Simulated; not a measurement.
Single-point calculation, with input and output: MoRu2

- system: MoRu2 (12 atoms in the cell)
- method: DFT PBE, scalar-relativistic, plane waves, PAW, no spin polarisation

The structure was made by a generator, so it may or may not be a known phase. Figures and captions count atoms from 1; the log counts them from 0 in places.

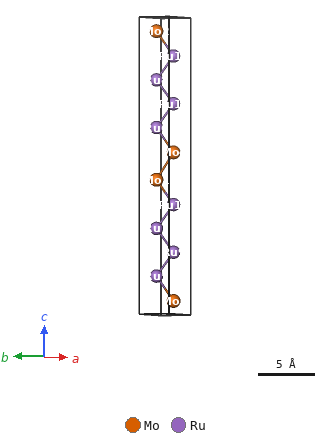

The structure (ball-and-stick view of the cell of the calculation, seen at an oblique angle; atoms are numbered from 1 in the order of the input). Near neighbours in the crystal (not all of them lie inside the picture): Mo has 9 Mo at 2.75 to 2.94 Å and 3 Ru at 2.71 Å; Ru has 3 Mo at 2.71 Å and 9 Ru at 2.68 to 2.75 Å; Ru has 12 Ru at 2.64 to 2.75 Å.

The input:
```yaml
crystal:
  lattice:
    - [2.7465957265, 0.0, 0.0]
    - [-1.3732978632, 2.3786216731, 0.0]
    - [0.0, 0.0, 26.632927398]
  atoms:
    - { symbol: Mo, position: [0.3333333333, 0.6666666667, 0.4535265932] }
    - { symbol: Mo, position: [0.3333333333, 0.6666666667, 0.9535265932] }
    - { symbol: Mo, position: [0.6666666667, 0.3333333333, 0.0464734068] }
    - { symbol: Mo, position: [0.6666666667, 0.3333333333, 0.5464734068] }
    - { symbol: Ru, position: [0.3333333333, 0.6666666667, 0.129150449] }
    - { symbol: Ru, position: [0.3333333333, 0.6666666667, 0.629150449] }
    - { symbol: Ru, position: [0.3333333333, 0.6666666667, 0.2895856063] }
    - { symbol: Ru, position: [0.3333333333, 0.6666666667, 0.7895856063] }
    - { symbol: Ru, position: [0.6666666667, 0.3333333333, 0.2104143937] }
    - { symbol: Ru, position: [0.6666666667, 0.3333333333, 0.7104143937] }
    - { symbol: Ru, position: [0.6666666667, 0.3333333333, 0.370849551] }
    - { symbol: Ru, position: [0.6666666667, 0.3333333333, 0.870849551] }
basis:
  ecutwfc: 420
kpoints:
  mp_grid: { grid: [12, 12, 1] }
hamiltonian:
  xc: pbe
scf:
  occupations: { method: gaussian, width: 0.2 }
  lower_state_search: "off"
output:
  forces: true
  stress: true
  eigenvalues: true
```

Launched with:
```bash
dft run input.yaml --threads 1 --pin off --max-ram 2560MiB --backend cpu --events-out ev --progress --plain --runs-dir out
```

What the program printed:
```
Engine: dft, x86_64-unknown-linux-gnu
Pseudopotentials: kind: paw
Pseudopotential: Mo, paw, valence charge 14, recommended cutoff 420 eV (normal), Mo.paw
Pseudopotential: Ru, paw, valence charge 16, recommended cutoff 420 eV (normal), Ru.paw
Functional definition: PBE
  parameter kappa = 0.804
  parameter beta = 0.06672455060314922
  exchange = pbe_x(kappa = kappa, mu = beta*pi^2/3)
  correlation = pbe_c(beta = beta)
Crystal: 12 atoms, lattice volume = 173.996 Å³
Basis set: ecut = 420 eV, 3419 PW (Γ), exchange–correlation on 40×40×360 points (8 copies of the dense FFT grid, shifted against one another)
Bands: 111, of which v1, the nominal top of the filled ones, is band 92 counted from 1 (91 counted from 0)
Symmetry: 24 space group operations
Space group: P-3m1 (ITA 164), of the structure as read, at distance tolerance 5.6e-5 Å
k-points: 19 of 144
Non-local potential: Mo, projectors of the file, l = 0: 3, l = 1: 2, l = 2: 2, l = 3: 1
Non-local potential: Ru, projectors of the file, l = 0: 3, l = 1: 2, l = 2: 2, l = 3: 1
PAW form: soft (Blöchl's): semilocal exchange-correlation on the pseudo side does not see the compensation charge
PAW one-centre angular grid: Mo, 590 points (default); XC on 64 Gauss nodes
PAW one-centre angular grid: Ru, 590 points (default); XC on 64 Gauss nodes
Initial density: superposition of atomic densities (neutral atoms: chi_scale 0, normalization atom), corrected by the library's trained network
Initial wavefunctions: pseudopotential atomic-orbital guess
Functional: x = pbe(κ = 0.804, μ = 0.2195149727645171), c = pbe(β = 0.06672455060314922)
SCF iter   1: F=—  HF=-66852.625370 eV  |F-HF|=—  |Δ(HF+E_count)|=         —  Δρ=1.29e-2  dr2=1.93e0  ethr=1.77e-3  ⟨swp⟩=4.9  Hψ=6324  notcnv=0
preconditioner: auto → Kerker (q_TF=auto, 2.754 Å⁻¹)  [metal: Δε(μ)=0.029 eV  Ē_g=4.582 eV  σ=0.200 eV  W_gap=0.08  n_scr=64 (ndim 8)  ℏωp=26.4 eV  f_vac=0.000  D(μ)=12.28/eV (n_scr^D=156)]
SCF iter   2: F=—  HF=-66852.603735 eV  |F-HF|=—  |Δ(HF+E_count)|=   2.16e-2  Δρ=6.72e-3  dr2=6.04e-1  ethr=1.05e-3  ⟨swp⟩=1.0  Hψ=2432  notcnv=0
SCF iter   3: F=—  HF=-66852.593330 eV  |F-HF|=—  |Δ(HF+E_count)|=   1.04e-2  Δρ=8.67e-4  dr2=8.84e-3  ethr=3.28e-4  ⟨swp⟩=1.0  Hψ=1973  notcnv=0
SCF iter   4: F=—  HF=-66852.592820 eV  |F-HF|=—  |Δ(HF+E_count)|=   5.10e-4  Δρ=2.02e-4  dr2=4.65e-4  ethr=4.81e-6  ⟨swp⟩=1.2  Hψ=1991  notcnv=0
SCF iter   5: F=—  HF=-66852.592802 eV  |F-HF|=—  |Δ(HF+E_count)|=   1.80e-5  Δρ=6.45e-5  dr2=3.05e-5  ethr=2.53e-7  ⟨swp⟩=2.0  Hψ=2563  notcnv=0
SCF iter   6: F=—  HF=-66852.592762 eV  |F-HF|=—  |Δ(HF+E_count)|=   4.01e-5  Δρ=2.53e-5  dr2=2.88e-6  ethr=1.66e-8  ⟨swp⟩=2.3  Hψ=3286  notcnv=0
SCF iter   7: F=-66852.592762 eV  HF=-66852.592762 eV  |F-HF|=2.52e-8  |Δ(HF+E_count)|=   1.15e-7  Δρ=5.71e-6  dr2=5.37e-8  ethr=5.43e-11  ⟨swp⟩=6.3  Hψ=8599  notcnv=0
SCF 1 converged in 7 iterations: F = -66852.592762 eV  dr2 = 5.37e-8
  greatest PAW one-centre occupation: 0.998 electrons in one spin orbital (limit 2), on the Mo atom at site 3 (counted from 0), in its partial waves of l = 0
```

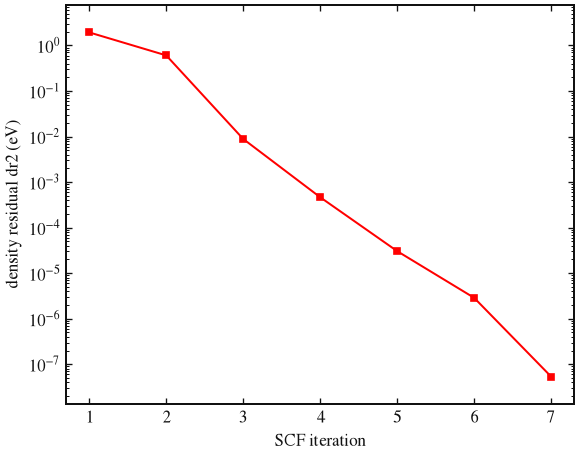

Convergence of the self-consistent field: density residual dr2 against the SCF iteration. The residual falls at every step.

```
SCF converged after 7 iterations
Free energy (F): -66852.592762 eV
Harris-Foulkes:  -66852.592762 eV  (|F-HF|=2.52e-8)
Internal energy: -66852.341110 eV  (E = F + TS)
E sigma→0 (E₀):  -66852.466936 eV
Entropy (-TS):   -0.251652 eV (-20.971 meV/atom)
Fermi energy:    22.005655 eV
--- Per-component energies (eV) ---
  E_band       = -742.330232
  E_kinetic    = 5876.288719
  E_local      = -15098.423425  (includes V_loc(G=0)·N_el)
  E_nonlocal   = 3316.266864
  E_hartree    = 5170.964484
  E_xc         = -2257.628964
  E_vxc        = -2828.896701  (∫ρ·V_xc dr)
  E_paw        = -40491.083353  (= ΣΔE_a)
  E_vpaw       = -2349.492367  (= ΣTr[D̂ρ^β])
  E_aug_tail   = -0.001284  (compensation charges beyond the density's cutoff)
  E_ewald      = -23368.724150
  E_smearing   = -0.251652  (= −TS)
  E_closure    = 0.000000  (closes the sum)
  Σ components = -66852.592762   (vs F -66852.592762, Δ=0.00e0)
--- Forces (eV/Å), atoms counted from 1 ---
  atom   1  Mo    -0.00000000    -0.00000000     0.03745857
  atom   2  Mo    -0.00000000    -0.00000000     0.03745857
  atom   3  Mo     0.00000000     0.00000000    -0.03745857
  atom   4  Mo     0.00000000     0.00000000    -0.03745857
  atom   5  Ru    -0.00000000    -0.00000000     0.02097639
  atom   6  Ru    -0.00000000     0.00000000     0.02097639
  atom   7  Ru    -0.00000000     0.00000000     0.02713968
  atom   8  Ru    -0.00000000     0.00000000     0.02713968
  atom   9  Ru     0.00000000     0.00000000    -0.02713968
  atom  10  Ru     0.00000000     0.00000000    -0.02713968
  atom  11  Ru     0.00000000     0.00000000    -0.02097639
  atom  12  Ru     0.00000000    -0.00000000    -0.02097639
  max |Σ_I F_I| component: 1.73e-17 eV/Å
--- Stress (GPa, compression-positive) ---
        0.135719      -0.000000       0.000000
       -0.000000       0.135719       0.000000
        0.000000       0.000000       0.176196
  P = ⅓ Tr σ = 0.1492 GPa (1.492 kbar)
--- Band table (eV; the first three rows and the last of 19) ---
  k-point 0: bands = ["-51.0701", "-51.0701", "-50.9645", "-50.9645", "-50.7153", "-50.7153", "-50.7128", "-50.7128", "-38.7995", "-38.7995", "-38.7282", "-38.7282", "-21.4133", "-21.4133", "-20.9941", "-20.9938", "-20.6815", "-20.6815", "-20.6815", "-20.6815", "-20.6424", "-20.6419", "-20.5883", "-20.5883", "-20.5883", "-20.5883", "-20.4802", "-20.4799", "-20.3560", "-20.3560", "-20.3560", "-20.3560", "-20.3540", "-20.3540", "-20.3540", "-20.3540", "-13.1228", "-13.1228", "-12.6306", "-12.6306", "-12.1383", "-12.1383", "-12.1383", "-12.1383", "-12.0915", "-12.0915", "-12.0915", "-12.0915", "14.4484", "14.5639", "15.0610", "15.5196", "15.7547", "16.1216", "16.1451", "16.2917", "16.5635", "16.6166", "16.9762", "17.0376", "19.3230", "19.3230", "19.3250", "19.3250", "19.4085", "19.4085", "19.4137", "19.4137", "19.5179", "19.5733", "19.6139", "19.6737", "19.8129", "19.8129", "19.8335", "19.8335", "20.0250", "20.0250", "20.0342", "20.0342", "20.0906", "20.2434", "20.2577", "20.7032", "20.8005", "20.8005", "20.9040", "20.9040", "21.0256", "21.0256", "21.1524", "21.2764", "21.2764", "21.4459", "21.4459", "21.5628", "21.5628", "22.1329", "22.1329", "22.2625", "22.2625", "22.3441", "22.6955", "22.7464", "22.7464", "22.9104", "22.9104", "23.1217", "23.1217", "23.1699", "23.1699"]
  k-point 1: bands = ["-51.0623", "-51.0623", "-50.9598", "-50.9598", "-50.7097", "-50.7097", "-50.7074", "-50.7074", "-38.7846", "-38.7846", "-38.7154", "-38.7154", "-21.3974", "-21.3973", "-20.9978", "-20.9977", "-20.7140", "-20.7140", "-20.6949", "-20.6949", "-20.6891", "-20.6888", "-20.5968", "-20.5968", "-20.5808", "-20.5806", "-20.4949", "-20.4946", "-20.3974", "-20.3974", "-20.3896", "-20.3896", "-20.3659", "-20.3659", "-20.3636", "-20.3636", "-13.1037", "-13.1037", "-12.6277", "-12.6277", "-12.2268", "-12.2268", "-12.1818", "-12.1818", "-12.1609", "-12.1609", "-12.1102", "-12.1102", "14.6943", "14.8009", "15.3048", "15.7407", "15.9869", "16.3198", "16.3379", "16.5158", "16.7967", "16.8456", "17.2085", "17.2869", "19.0224", "19.0823", "19.1015", "19.1626", "19.3338", "19.3755", "19.4878", "19.4900", "19.5371", "19.5514", "19.5568", "19.5704", "19.6211", "19.8263", "19.8641", "19.9027", "19.9897", "20.0106", "20.1261", "20.1907", "20.1951", "20.2064", "20.2847", "20.5316", "20.6003", "20.6834", "20.7862", "20.8318", "20.9175", "20.9626", "21.0589", "21.1693", "21.3751", "21.4439", "21.5502", "21.5856", "21.5918", "21.7260", "21.8754", "21.9965", "22.1070", "22.1557", "22.2935", "22.3451", "22.7187", "22.8798", "22.9325", "23.1633", "23.2384", "23.2714", "23.9397"]
  k-point 2: bands = ["-51.0408", "-51.0408", "-50.9471", "-50.9471", "-50.6944", "-50.6944", "-50.6927", "-50.6927", "-38.7435", "-38.7435", "-38.6804", "-38.6804", "-21.3543", "-21.3543", "-21.0285", "-21.0285", "-20.8125", "-20.8125", "-20.7749", "-20.7748", "-20.7309", "-20.7309", "-20.6208", "-20.6208", "-20.5752", "-20.5750", "-20.5583", "-20.5581", "-20.5120", "-20.5119", "-20.4546", "-20.4546", "-20.3930", "-20.3930", "-20.3897", "-20.3897", "-13.0521", "-13.0521", "-12.6352", "-12.6352", "-12.4527", "-12.4527", "-12.4200", "-12.4200", "-12.2215", "-12.2215", "-12.1618", "-12.1618", "15.3621", "15.4373", "15.9428", "16.2818", "16.5493", "16.7876", "16.7949", "17.0525", "17.3145", "17.3971", "17.6656", "17.8658", "18.5416", "18.6103", "18.6759", "18.7189", "18.8335", "18.8798", "19.2532", "19.2533", "19.3678", "19.4572", "19.5106", "19.5364", "19.8282", "19.8514", "19.8539", "19.8577", "19.9204", "19.9233", "20.0875", "20.0917", "20.3345", "20.3771", "20.4544", "20.4701", "20.5531", "20.5792", "20.5936", "20.7623", "20.8357", "20.8574", "20.8942", "20.9741", "21.2593", "21.3946", "21.4033", "21.4569", "21.4766", "21.7160", "22.0014", "22.0626", "22.1647", "22.5117", "22.5631", "22.5683", "22.7727", "23.0292", "23.0989", "23.2283", "23.4125", "23.7133", "24.2161"]
  k-point 18: bands = ["-50.9117", "-50.9117", "-50.9117", "-50.9117", "-50.6212", "-50.6212", "-50.6212", "-50.6212", "-38.5263", "-38.5263", "-38.5263", "-38.5263", "-21.2401", "-21.2401", "-21.2401", "-21.2401", "-21.1886", "-21.1886", "-21.0079", "-21.0079", "-20.9469", "-20.9469", "-20.9469", "-20.9469", "-20.7903", "-20.7903", "-20.7740", "-20.7740", "-20.6942", "-20.6942", "-20.6942", "-20.6942", "-20.5665", "-20.5665", "-20.5665", "-20.5665", "-13.0817", "-13.0817", "-13.0611", "-13.0611", "-13.0611", "-13.0611", "-12.9601", "-12.9601", "-12.6175", "-12.6175", "-12.6175", "-12.6175", "16.8606", "16.8962", "17.5103", "17.6251", "17.6251", "17.6312", "17.6312", "17.6975", "17.9740", "17.9740", "17.9848", "17.9848", "18.0256", "18.2361", "18.4401", "18.5041", "18.6078", "18.6155", "18.6155", "18.6190", "18.6190", "18.7005", "19.4218", "19.4218", "19.4221", "19.4221", "19.6147", "19.6255", "19.9814", "19.9814", "19.9879", "19.9879", "20.4357", "20.4357", "20.4398", "20.4398", "20.9547", "20.9767", "21.0345", "21.1089", "21.7543", "21.8816", "22.1218", "22.3010", "22.5160", "23.1077", "23.1077", "23.1111", "23.1111", "23.2319", "23.6472", "23.6472", "23.6480", "23.6480", "23.7107", "24.1370", "24.9163", "24.9163", "24.9192", "24.9192", "29.2016", "29.2016", "29.2129"]
```

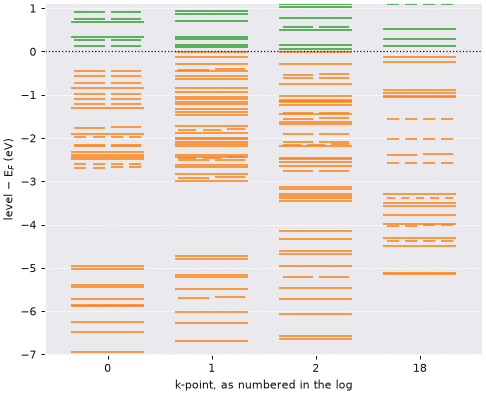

Kohn–Sham levels near the Fermi level (dotted) at the few k-points that the log prints; levels within 0.02 eV of each other stand side by side. The system is metallic on the full mesh.

Summary:

| quantity | value |
| --- | --- |
| outcome | converged |
| space group (tolerance 0.01 Å) | P-3m1 (164) |
| electrons treated | 184 |
| free energy | −66852.5928 eV |
| Fermi energy | 22.006 eV |
| gap on the k-point mesh | none (metallic) |
| pressure | 0.15 GPa |
| largest force (length of the vector) | 0.037 eV/Å |
| hardware | 1 thread of AMD EPYC (Zen 3), 32 GiB of memory available, shared host |
| wall time | 12 s |
| peak memory | 0.65 GiB |
